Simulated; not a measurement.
**Single-point calculation of CH4BClFN**

The run: single-point calculation of CH4BClFN. Method and program: RKS PBE0-D4/def2-TZVPP.

The geometry is the product side of a reaction. The reaction was set up to form F2–H5 and to break B1–F2 and N3–H5 (atoms counted from 1 in the order of the input); sticks are drawn by distance alone. The geometry comes from this level: PBE0-D4/def2-TZVP.

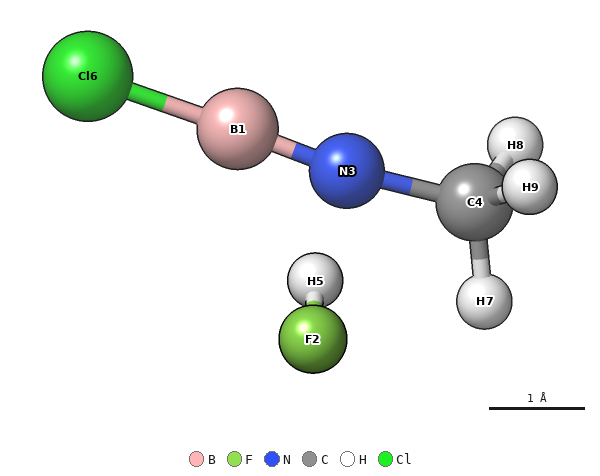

**Figure 1.** The structure (ball-and-stick view, seen at a tilt; atoms are numbered from 1 in the order of the input).

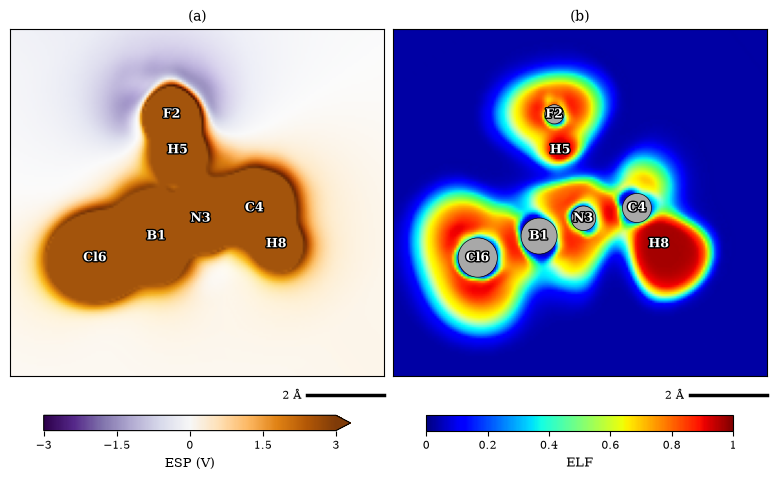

**Figure 2.** (a) molecular electrostatic potential; (b) electron localisation function on the plane of atoms B1, N3 and C4. Grey discs, where drawn, cover atomic cores. The section cuts through B, F, N, C, H and Cl sites. N3···H5 (1.87 Å): the ELF is only about 0.20 between them (by its geometry a hydrogen bond between the two molecules, with no shared pair). B–N (1.24 Å): the ELF peaks at about 0.80 between the atoms, which marks a shared but strongly polarised pair. C–N (1.41 Å): the ELF peaks at about 0.90 between the atoms (a shared electron pair). F–H (0.94 Å): the ELF climbs to about 1 towards the hydrogen, as it does in any bond to H; a covalent bond by its length.

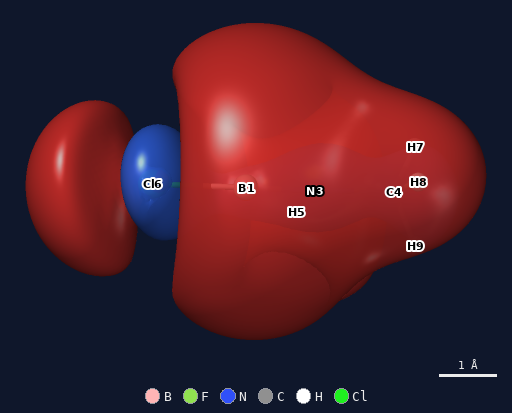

**Figure 3.** The LUMO at ±0.05 Å⁻³ᐟ² (red and blue are the two phases), seen from the side. It lies mainly on B1 (45 %), Cl6 (20 %) and N3 (10 %). Its energy is 0.09 eV.

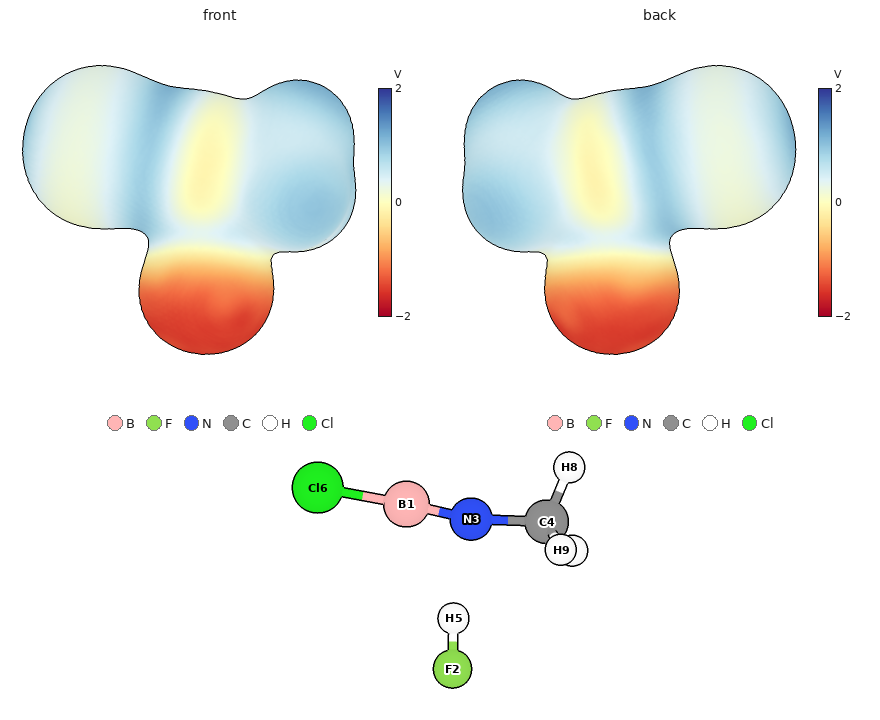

**Figure 4.** The electrostatic potential painted on the density surface at 0.002 e/bohr³, seen face on and from behind; red is negative and blue positive. The bare structure is drawn below in the same view. A positive charge is drawn to the negative regions and a negative charge to the positive ones.

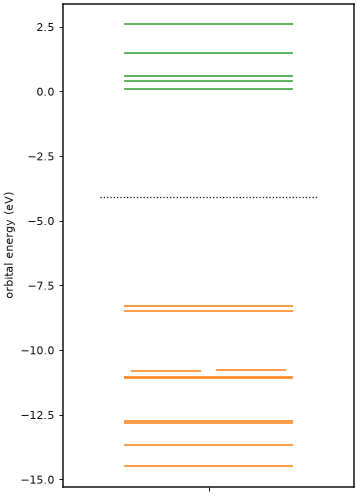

**Figure 5.** Orbital energies near the frontier; the dotted line parts filled from empty levels, and levels within 0.02 eV of each other stand side by side. Highest filled −8.29 eV, lowest empty 0.09 eV, 8.38 eV apart.

The input that produced these results follows, with the program's output.

## Input file
```yaml
crystal:
  periodic: [false, false, false]
  atoms:
    - {symbol: B, position_ang: [-1.306439, 0.942735, -0.059482]}
    - {symbol: F, position_ang: [0.521525, -0.357850, -2.318490]}
    - {symbol: N, position_ang: [-0.339094, 0.242252, 0.279161]}
    - {symbol: C, position_ang: [0.680594, -0.498875, 0.914933]}
    - {symbol: H, position_ang: [0.161852, -0.101806, -1.491035]}
    - {symbol: Cl, position_ang: [-2.602672, 1.881953, -0.590258]}
    - {symbol: H, position_ang: [1.666381, -0.096655, 0.666946]}
    - {symbol: H, position_ang: [0.560162, -0.467192, 2.000692]}
    - {symbol: H, position_ang: [0.657590, -1.544661, 0.597433]}
basis:
  gaussian: {orbitals: def2-TZVPP}
hamiltonian: {xc: pbe0, dispersion: d4}
output: {orbitals: {seedname: orbitals}}
```

Command:
```bash
dft run in.yaml --threads 4 --pin off --events-out ev --progress --plain --max-ram 9574MiB
```

## Log
```
Functional definition: PBE0
  name "PBE0"
  cite "Adamo & Barone, J. Chem. Phys. 110, 6158 (1999) doi:10.1063/1.478522"
  cite "Perdew, Burke & Ernzerhof, Phys. Rev. Lett. 77, 3865 (1996) doi:10.1103/PhysRevLett.77.3865"
  parent pbe
  parameter a = 0.25
  parameter kappa = 0.804
  parameter beta = 0.06672455060314922
  exchange = (1 - a)*pbe_x(kappa = kappa, mu = beta*pi^2/3) + a*exact_x
  correlation = pbe_c(beta = beta)
1221 factors; their error is unknown
mean field evaluation 1: about -18491.9660 eV, gradient 6.9e1 eV
mean field evaluation 2: about -18466.0561 eV, gradient 1.2e2 eV
mean field evaluation 4: about -18501.3148 eV, gradient 8.3e0 eV
mean field evaluation 8: about -18501.4161 eV, gradient 1.8e-1 eV
mean field evaluation 16: about -18501.4625 eV, gradient 8.7e-5 eV
mean field -18501.46247787 eV, -679.9162053202 hartree, gradient 1.8e-5 eV, S^2 0.000000; 0 other end points of the search recorded, 0 dependent functions left out
reference -18501.46250704 eV, -679.9162063922 hartree; 24, 24 occupied and 198, 198 virtual orbitals, 1221 factors
Total energy: -18501.59605307 eV, -679.9211141182 hartree
```

## Key numbers

| quantity | value |
| --- | --- |
| outcome | converged |
| total energy | −18501.5961 eV |
| mean-field energy | −18501.4625 eV |
| dispersion energy | −0.1335 eV |
| SCF solution under orbital rotations | stable |
| HOMO | −8.29 eV |
| LUMO | 0.09 eV |
| hardware | 4 threads of Arm Neoverse V1, 23 GiB of memory available, shared host |
| wall time | 2.3 s (CPU time 8.3 s) |
| peak memory | 0.49 GiB |
